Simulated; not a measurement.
# Bands by layer and vacuum level of the (100) face of fcc Pd (6-atom slab), part 2 of 4

Aim: the bands that angle-resolved photoemission would see on the (100) face of fcc Pd (6-atom slab), and the vacuum level. Spin–orbit coupling is left out of the bands unless a step names it.

What experiments report for this system:
- Relaxation, change of first interlayer spacing d12 relative to bulk spacing, clean surface after hydrogen desorption: 0.6 % (LEED I/V analysis; single crystal held above the hydrogen desorption temperature; 400 K; Measured hot at 400 K after hydrogen desorption; clean and hollow-H models fit almost equally well; no error bar given). “Effect of hydrogen on the atomic structure of Pd(001)”, 2004, arxiv:cond-mat/0411685.
- Core-level shift, Pd 3d5/2 surface component relative to bulk, towards lower binding energy: -0.4 eV (synchrotron XPS, photon energy 500 eV; clean sputtered and annealed Pd(100); from a two-component fit of overlapping peaks; overall resolution about 0.2 eV). “The pseudomorphic to bulk fcc phase transition of thin Ni films on Pd(100)”, 2004, arxiv:cond-mat/0401221.

DFT, PBEsol, plane-wave PAW, scalar-relativistic; PAW set soft_1.

So far, work function, upper face (eV): step 2 (relaxing the atoms) 5.22.

## (3) Layer-resolved bands, DOS and potential

The main run: bands along the zone's path, each state's share in the top and middle regions, the DOS and the planar potential.

File input.yaml:

```yaml
crystal:
  lattice:
    - [2.7527666992, 0.0, 0.0]
    - [-2.7527666992, 2.7527666992, 0.0]
    - [0.0, 0.0, 22.7325]
  atoms:
    - { symbol: Pd, position: [1.0, 1.0, 0.7103971339] }
    - { symbol: Pd, position: [1.0, 0.5, 0.6270797502] }
    - { symbol: Pd, position: [1.0, 1.0, 0.542813153] }
    - { symbol: Pd, position: [1.0, 0.5, 0.457186847] }
    - { symbol: Pd, position: [1.0, 1.0, 0.3729202498] }
    - { symbol: Pd, position: [1.0, 0.5, 0.2896028661] }
kpoints:
  mp_grid: { grid: [18, 18, 1] }
scf:
  occupations: { method: fermi_dirac, width: 0.05 }
  n_extra_bands: 8
hamiltonian:
  xc: pbesol
  pseudopotentials: { kind: paw, paw: { folder: soft_1 }, xc_functional: pbe }
output:
  forces: true
  write_potential: true
  volumetric_format: []
  dos:
    projected: true
    de: 0.05
    e_range: [-30, 12]
    method: { smearing: { sigma: 0.15, scheme: gaussian } }
  eigenstates:
    kpoints:
      - [0.5, 0.0, 0.0]
      - [0.45833333, 0.0, 0.0]
      - [0.41666667, 0.0, 0.0]
      - [0.375, 0.0, 0.0]
      - [0.33333333, 0.0, 0.0]
      - [0.29166667, 0.0, 0.0]
      # [... 29 more points ...]
      - [0.05555556, 0.05555556, 0.0]
      - [0.02777778, 0.02777778, 0.0]
    e_range: [-8.0, 4.0]
    unfold:
      supercell_matrix: [[1, 0, 0], [0, 1, 0], [0, 0, 1]]
      layers:
        axis: 3
        edges: [0.113644, 0.415054, 0.415154, 0.584846, 0.584946, 0.886356]
```

Launch:

```bash
> dft run input.yaml --threads 8 --pin off --max-ram 22528MiB --backend cpu --events-out ev --progress --plain --runs-dir out
```

Numbers of over 12 decimals in the logs are rounded to 6 here.

Output:

```text
[...]
Crystal: 6 atoms, lattice volume = 172.261 Å³
Basis set: ecut = 420 eV, 3423 PW (Γ), exchange–correlation on 40×54×320 points (8 copies of the dense FFT grid, shifted against one another)
Bands: 62, of which v1, the nominal top of the filled ones, is band 54 counted from 1 (53 counted from 0)
Symmetry: 16 space group operations
[...]
k-points: 55 of 324
[...]
SCF iter   1: F=—  HF=-41445.348882 eV  |F-HF|=—  |Δ(HF+E_count)|=         —  Δρ=1.25e-1  dr2=3.75e1  ethr=3.10e-3  ⟨swp⟩=6.8  Hψ=12752  notcnv=0  defer=8
[...]
SCF iter  12: F=-41438.437733 eV  HF=-41438.437733 eV  |F-HF|=7.29e-8  |Δ(HF+E_count)|=   2.43e-8  Δρ=3.18e-6  dr2=8.40e-8  ethr=9.26e-11  ⟨swp⟩=9.5  Hψ=26039  notcnv=0
SCF 1 converged in 12 iterations: F = -41438.437733 eV  dr2 = 8.40e-8
[...]
NSCF: frozen V_eff on 37 k-points
[...]
SCF converged after 12 iterations
Free energy (F): -41438.437733 eV
[...]
Internal energy: -41438.328818 eV  (E = F + TS)
E sigma→0 (E₀):  -41438.383276 eV
Entropy (-TS):   -0.108916 eV (-18.153 meV/atom)
Fermi energy:    7.479414 eV
[...]
--- Forces (eV/Å), atoms counted from 1 ---
  atom   1  Pd     0.00000000     0.00000000    -0.00011459
  atom   2  Pd     0.00000000    -0.00000000    -0.00438373
  atom   3  Pd     0.00000000     0.00000000    -0.13117145
  atom   4  Pd     0.00000000     0.00000000     0.13117145
  atom   5  Pd     0.00000000     0.00000000     0.00438373
  atom   6  Pd     0.00000000     0.00000000     0.00011459
  max |Σ_I F_I| component: 1.20e-17 eV/Å
--- Band table (eV; the first three rows and the last of 55) ---
  k-point 0: bands = [... 50 lower, 6.7980, 7.1191, 7.2938, 7.2938, 7.4215, 7.4835, 7.6773, 7.6773, ... 4 higher]
  k-point 1: bands = [... 50 lower, 6.8842, 6.9906, 7.1791, 7.3702, 7.3746, 7.4148, 7.4592, 7.6877, ... 4 higher]
  k-point 2: bands = [... 50 lower, 6.8122, 6.9444, 6.9772, 7.1636, 7.3040, 7.3112, 7.5191, 7.6849, ... 4 higher]
  k-point 54: bands = [... 50 lower, 7.7422, 7.7422, 8.0894, 8.0894, 11.3466, 11.3466, 12.9333, 12.9333, ... 4 higher]
```

Elapsed: 7.7 s, on 8 threads of Arm Neoverse V2, shared host; peak memory 0.99 GiB.

This step gave:

* free energy: -41438.4377 eV
* energy at zero smearing: -41438.3833 eV
* smearing term TS: 0.1089 eV
* Fermi energy: 7.479 eV
* zero of energy: Fermi level
* share of occupied states in no projected shell: 0.0643 of the occupied states in the window
* DOS at the Fermi level: 13.22 states/eV/cell
* work function, upper face: 5.230 eV
* work function, lower face: 5.230 eV

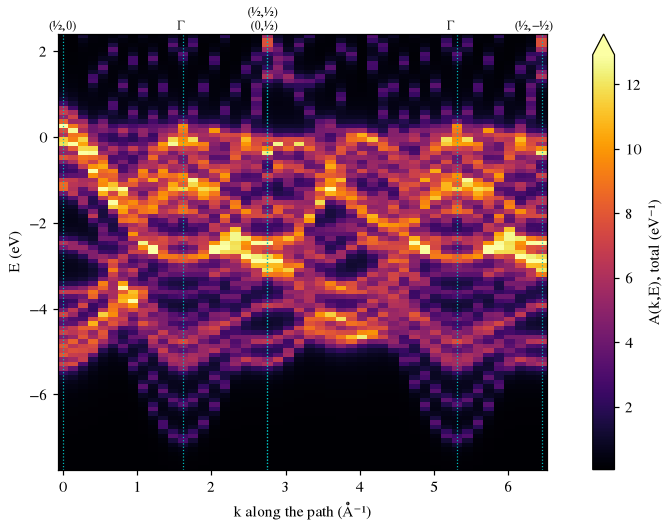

A(k,E), total over k along the path and E. Zero: Fermi level.

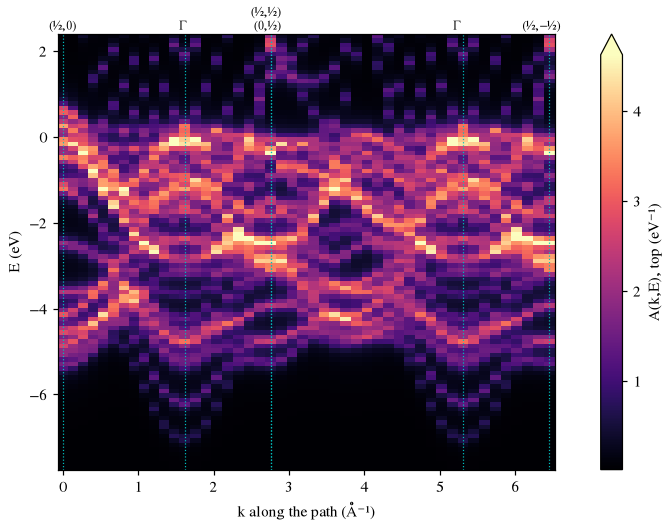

A(k,E), top over k along the path and E. Zero: Fermi level.

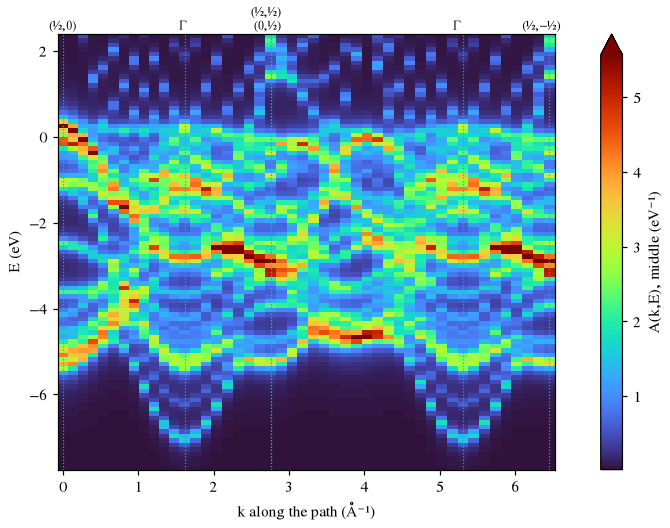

A(k,E), middle over k along the path and E. Zero: Fermi level.

Peaks of A(k,E) at the labelled points: for each region the eleven nearest the zero at most, each over 6 % of that point's highest, and the highest may be left out; weight and spread sum the levels within three half widths or 0.3 eV, so near peaks share levels. Peaks of the spectral function, the first 40 of 161 rows:

```
point  weight on  E (eV)  A (1/eV)  weight near the peak  rms spread of levels (eV)
(½,0)      total   -4.84     8.518                     4                       0.11
(½,0)      total   -4.52     7.762                     2                          0
(½,0)      total   -4.14     7.242                     2                          0
(½,0)      total    -3.6     6.805                     2                          0
(½,0)      total    -2.5     6.613                     2                          0
(½,0)      total   -1.18     8.857                     4                      0.075
(½,0)      total   -1.08     8.954                     4                      0.075
(½,0)      total   -0.48     7.821                     2                          0
(½,0)      total   -0.12      14.1                     4                      0.011
(½,0)      total    0.26     14.23                     4                      0.003
(½,0)      total     0.6      7.68                     2                          0
(½,0)        top   -5.04     2.045                 1.584                      0.206
(½,0)        top   -4.84      2.93                  1.15                      0.105
(½,0)        top   -4.52     3.085                 0.819                          0
(½,0)        top   -4.14     2.938                 0.826                          0
(½,0)        top    -3.6     2.288                 0.667                          0
(½,0)        top    -2.5     2.093                 0.631                          0
(½,0)        top    -1.2     3.338                 1.336                      0.072
(½,0)        top    -0.5     3.367                 0.922                          0
(½,0)        top   -0.12     4.305                 1.207                      0.011
(½,0)        top    0.26      3.75                     1                      0.001
(½,0)        top     0.6     3.528                     1                          0
(½,0)     middle   -5.32     4.128                 2.294                      0.138
(½,0)     middle   -5.06      4.48                 2.831                      0.187
(½,0)     middle   -4.86      2.68                 1.699                      0.102
(½,0)     middle   -4.52     1.589                 0.361                          0
(½,0)     middle   -4.14     1.367                 0.348                          0
(½,0)     middle    -3.6     2.228                 0.665                          0
(½,0)     middle    -2.5     2.424                 0.738                          0
(½,0)     middle   -1.06     3.697                 1.327                      0.063
(½,0)     middle   -0.12      5.49                 1.585                      0.011
(½,0)     middle    0.26     6.727                     2                      0.001
    Γ      total   -2.82     9.167                     3                      0.043
    Γ      total   -2.38     7.325                     2                          0
    Γ      total   -1.68       9.8                     4                      0.096
    Γ      total   -1.22     11.61                     5                      0.157
    Γ      total   -0.92     9.929                     5                      0.169
    Γ      total    -0.7     5.855                     3                      0.106
    Γ      total   -0.18     10.16                     5                      0.126
    Γ      total   -0.06     9.738                     6                      0.158
```

The DOS has structure finer than the step of the table below, so its rows give means over 1 eV, whole bins alone (the curve runs from -8.82 to 4.78 eV). Peaks (eV: height): total -4.6: 11.3, -2.5: 16.4, -0.9: 12.9, -0.1: 15.9; Pd 4d -3.6: 10.6, -2.5: 15.6, -0.9: 12.2, -0.1: 15.1; Pd 5p* 1.8: 1.65, 2.6: 1.71, 3.2: 1.98, 4.7: 2.08; Pd 5s -4.7: 0.0899.

* holds the states left over by the projection beside any projected weight of its own. Table of DOS by E, zero at the Fermi level; means over each step; values in states/eV/cell:

```
E (eV)  total    Pd 4d  Pd 5p*    Pd 5s
    -8      0        0       0        0
    -7  0.146  0.00380   0.142   1.2e-5
    -6  0.609    0.117   0.491  0.00100
    -5   6.96     6.13   0.777   0.0604
    -4   10.1     9.57   0.468   0.0342
    -3   11.4     10.9   0.488  0.00771
    -2   11.7     11.2   0.562  0.00586
    -1   12.0     11.4   0.616  0.00677
     0   10.2     9.40   0.811  0.00538
     1   1.59    0.462    1.12  0.00297
     2   1.68    0.231    1.45  0.00157
     3   1.71    0.136    1.57   7.9e-4
     4   1.59   0.0810    1.51   3.6e-4
```

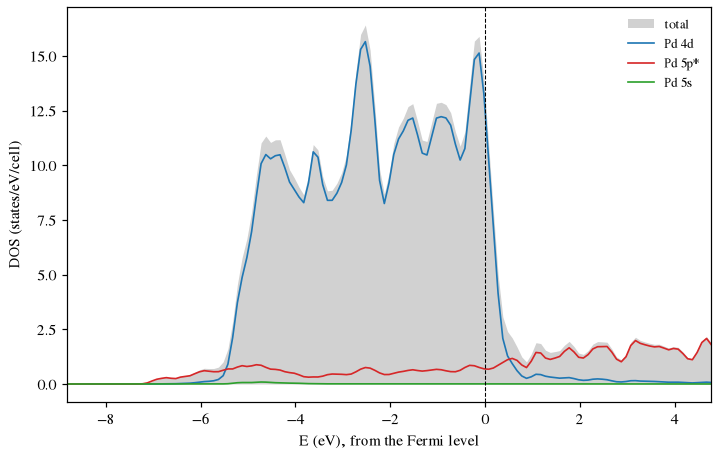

DOS against E.

Sums over each group's atoms; a table of it gives point samples, which can step over narrow peaks. Table of DOS of the group by E, zero at the Fermi level; 7 of 10 lines; values in states/eV:

```
E (eV)  other layers: Pd 4d  layer 1: Pd 4d  layer 2: Pd 4d  layer 3: Pd 4d  middle: Pd 4d  other layers: Pd 5s  layer 2: Pd 5s
    -8                    0               0               0               0              0                    0               0
    -6               0.0285         0.00878          0.0197          0.0173         0.0173               1.4e-4          1.2e-4
    -4                 3.16            1.28            1.88            1.26           1.26               0.0144         0.00398
    -2                 3.47            2.36            1.11            1.39           1.39              0.00186          9.3e-4
     0                 3.95            1.86            2.09            2.14           2.14              0.00146          7.1e-4
     2               0.0578          0.0261          0.0317          0.0376         0.0376               3.6e-4          2.4e-4
     4               0.0266          0.0107          0.0159          0.0151         0.0151               1.1e-4          6.2e-5
```

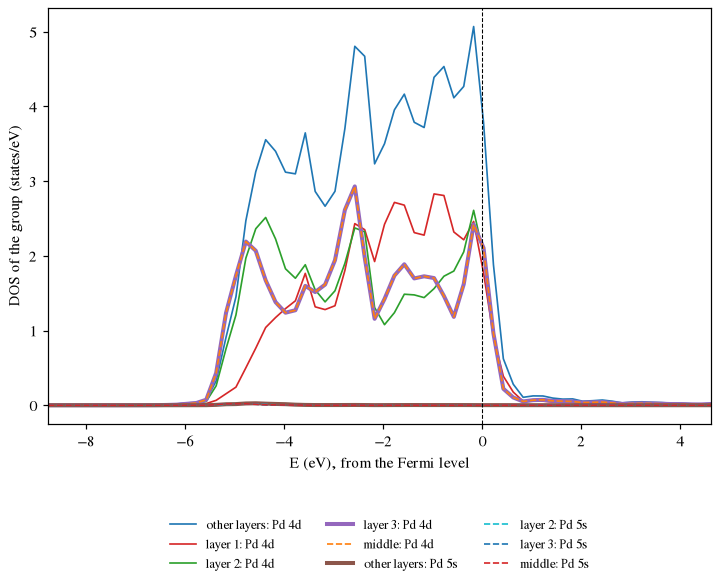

DOS of the group against E.

This run's widths, added to any smearing of the DOS itself: Gaussian 0.15 eV, Lorentzian 0.1 eV plus 0.05 an eV of depth. Intensity against binding energy, zero at the Fermi level; values in % of the maximum within 13 eV:

```
binding energy (eV)  21.2 eV  40.8 eV  400 eV  1486.7 eV  9251.7 eV
                 -1     1.89     1.92    1.89       1.89       1.89
                  0     55.0     55.1    55.0       55.0       55.0
                  1     89.1     92.6    89.0       88.3       88.2
                  2     77.0     80.1    76.9       76.4       76.2
                  3     74.2     73.4    74.2       74.4       74.4
                  4     65.9     65.4    65.9       66.0       66.3
                  5     42.4     39.4    42.5       43.1       44.2
                  6     4.41     4.16    4.41       4.51       5.06
                  7     1.43     1.38    1.43       1.46       1.64
                  8    0.759    0.739   0.760      0.766      0.791
```

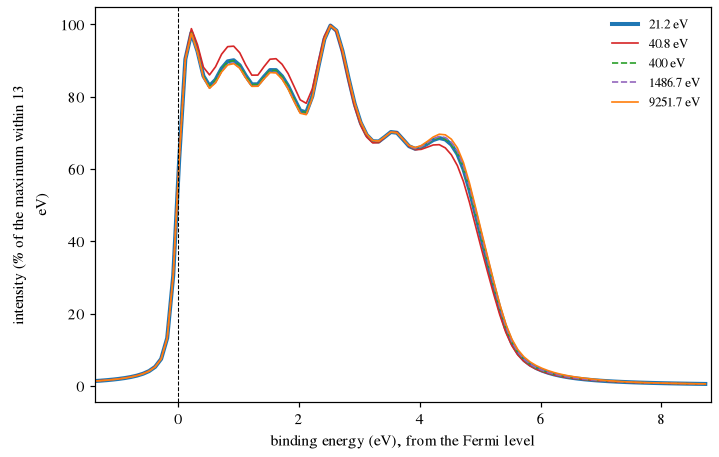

Intensity against binding energy.

Maxima picked by a test of local sharpness, so broad peaks and shoulders can be missing; peaks within 0.45 eV of a curve's cut are left out. Valence peaks, by row:

```
photon energy (eV)  binding energy (eV)  height (% of the maximum within 13 eV)  main shell  its share (%)
              21.2                 4.35                                   68.62       Pd 4d           99.9
              21.2                 3.55                                   70.45       Pd 4d          99.94
              21.2                 2.55                                     100       Pd 4d          99.93
              21.2                 1.55                                   87.65       Pd 4d          99.92
              21.2                  0.9                                   90.24       Pd 4d          99.92
              21.2                  0.2                                   97.98       Pd 4d          99.91
              40.8                  4.3                                   66.84       Pd 4d          99.98
              40.8                 3.55                                   70.55       Pd 4d          99.99
              40.8                 2.55                                     100       Pd 4d          99.99
              40.8                  1.6                                   90.75       Pd 4d          99.99
              40.8                  0.9                                   94.21       Pd 4d          99.99
              40.8                  0.2                                   98.95       Pd 4d          99.98
               400                 4.35                                   68.68       Pd 4d          99.87
               400                 3.55                                   70.45       Pd 4d          99.93
               400                 2.55                                     100       Pd 4d          99.93
               400                 1.55                                   87.57       Pd 4d          99.92
               400                  0.9                                   90.14       Pd 4d          99.92
               400                  0.2                                   97.96       Pd 4d          99.92
              1487                 4.35                                   69.06       Pd 4d          99.72
              1487                 3.55                                   70.42       Pd 4d          99.85
              1487                 2.55                                     100       Pd 4d          99.84
              1487                 1.55                                   87.04       Pd 4d          99.82
              1487                  0.9                                   89.44       Pd 4d          99.82
              1487                  0.2                                   97.79       Pd 4d          99.81
              9252                 4.35                                   69.73       Pd 4d          98.14
              9252                 3.55                                   70.42       Pd 4d          99.05
              9252                 2.55                                     100       Pd 4d          99.05
              9252                 1.55                                   86.94       Pd 4d          98.96
              9252                  0.9                                   89.28       Pd 4d          98.96
              9252                  0.2                                   97.84       Pd 4d          98.92
```

The planar mean, electrostatic potential oscillates, so the rows of the table below give means over windows of 1.92 Å about each position, cut where the curve ends. Its maxima inside the range that stand out by 2 % of the span (Å: eV): 7.5: -1.68, 9.4: -1.84, 11.4: -1.27, 13.4: -1.84, 15.2: -1.68. Its minima: 6.5: -15.7, 8.5: -15.9, 10.4: -16.0, 12.4: -16.0, 14.2: -15.9, 16.2: -15.7.

From the Fermi level. Planar mean, electrostatic potential against z; means over each step:

```
z (Å)  planar mean, electrostatic potential (eV)
 0.96                                       5.23
 2.88                                       5.22
 4.80                                       4.18
 6.72                                      -8.74
 8.64                                      -9.14
10.56                                      -9.03
12.48                                      -9.12
14.40                                      -9.12
16.32                                      -8.15
18.24                                       4.80
20.16                                       5.23
22.08                                       5.23
```

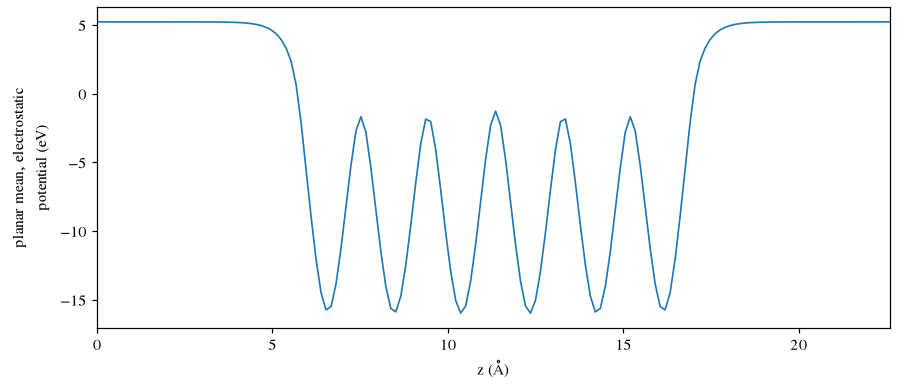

Planar mean, electrostatic potential, plotted against z.

Shapes are the site's partial DOS without matrix elements, which overweights lines from ligand s bands. Intensity, Pd L-beta2 against emission energy less the core level's binding energy, zero at the Fermi level; read off at these points:

```
emission energy less the core level's binding energy (eV)  intensity, Pd L-beta2 (% of the unpolarised maximum)
                                                     -8.0                                                  10.4
                                                     -7.0                                                  16.8
                                                     -6.0                                                  30.7
                                                     -5.0                                                  56.8
                                                     -4.0                                                  80.9
                                                     -3.0                                                  95.2
                                                     -2.1                                                 100.0
                                                     -2.0                                                  99.9
                                                     -1.0                                                  92.1
                                                      0.0                                                  64.1
                                                      1.0                                                  31.8
```

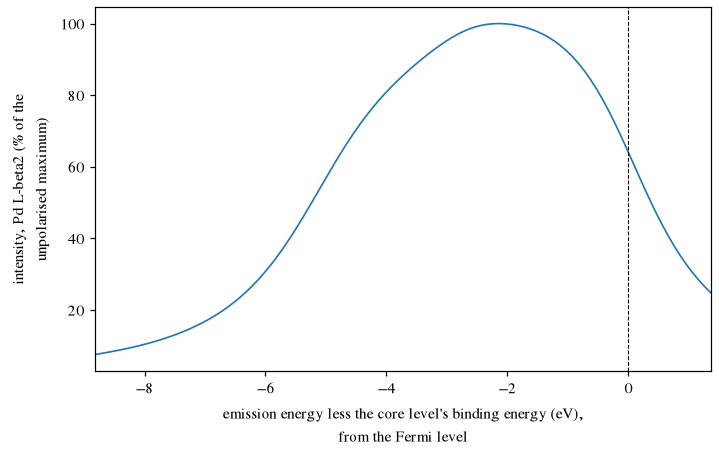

Intensity, Pd L-beta2, plotted against emission energy less the core level's binding energy.

Shapes are the site's partial DOS without matrix elements, which overweights lines from ligand s bands. Emission peaks, by row:

```
      line  energy (eV)  height (%)
Pd L-beta2        -2.15         100
```

Recipe: projected DOS times atomic cross section and asymmetry factor (unpolarised light, 45° from the beam), occupied states only, Fermi edge at 300 K, a Lorentzian width of 0.1 eV growing by 0.05 eV per eV of binding energy, and a resolution of 0.15 eV. Each atom is damped by exp[−depth/(λ cos θ)], θ = 0° from the normal, λ from the universal curve. Curves are cut 10 eV under the photon energy, above any shell that the free atom's threshold puts out of reach, or at the lower edge of the window: 8.8 eV at 21.2 eV, 8.8 eV at 40.8 eV, 8.8 eV at 400 eV, 8.8 eV at 1486.7 eV and 8.8 eV at 9251.7 eV. A star in tables and legends marks shells that hold the states left over by the projection (6.4 % of the filled ones), a stand-in for orbitals that the files don't project on. Matrix elements of the solid and inelastic losses aren't modelled, nor non-dipole terms, which matter above 3 keV.

How the area divides among the shells (%):

```
shell  21.2 eV  40.8 eV  400 eV  1486.7 eV  9251.7 eV
Pd 4d     99.9    100.0    99.9       99.7       98.5
```

Cross sections used, in Mb an electron:

```
shell  21.2 eV  40.8 eV  400 eV  1486.7 eV  9251.7 eV
Pd 4d      2.7      3.1   0.031     0.0016     3.6e-6
```

(Part 2 of 4 ends here.)

[Logs are printed without paths, hosts, clocks, repeated set-up lines and the standing remarks that a program may print on its own settings, such as how far it seeks lower states.]

[Hosts, paths, dates, database ids (printed as entryN), source tags and the programs' standing remarks are cut or masked in the printed files.]

[Maps of the electrostatic potential energy from the program leave out the sawtooth potential of an applied field or a dipole correction, so their vacuum need not be flat; work functions include it.]
